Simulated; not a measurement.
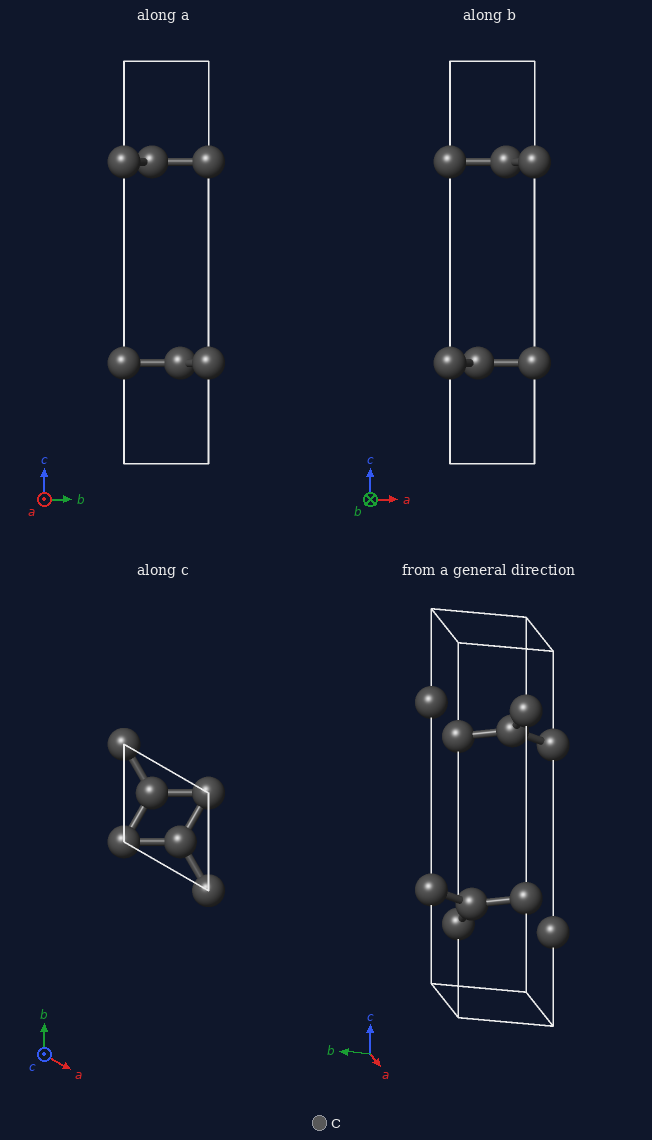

Ball-and-stick drawing of the structure, looking along the a axis, along the b axis, along the c axis and from a general direction. Thin lines show the conventional unit cell, with boundary atoms drawn in all their periodic places.

> Give the number of atoms in the outlined cell.

4 (carbon), counting shared atoms by their share.

> What kind of lattice is this?

Primitive hexagonal.

> Determine the space group.

P6_3/mmc (No. 194), with C on 2b and C on 2c.

> What is the name of this structure type?

Graphite type.

> What are the neighbours of C?

Each C has three C in a trigonal planar arrangement.

> How far does the bonding extend?

The bonds build C layers parallel to (001).

Origin of the cell: a structure as deposited in the Crystallography Open Database. Earlier steps of the study may have refined or changed the cell and positions. A calculation with the program used it as input.

Run time: the run behind this (4 atoms in its input) took 5.3 s of wall time on one thread (processor not recorded). The program was a development build.
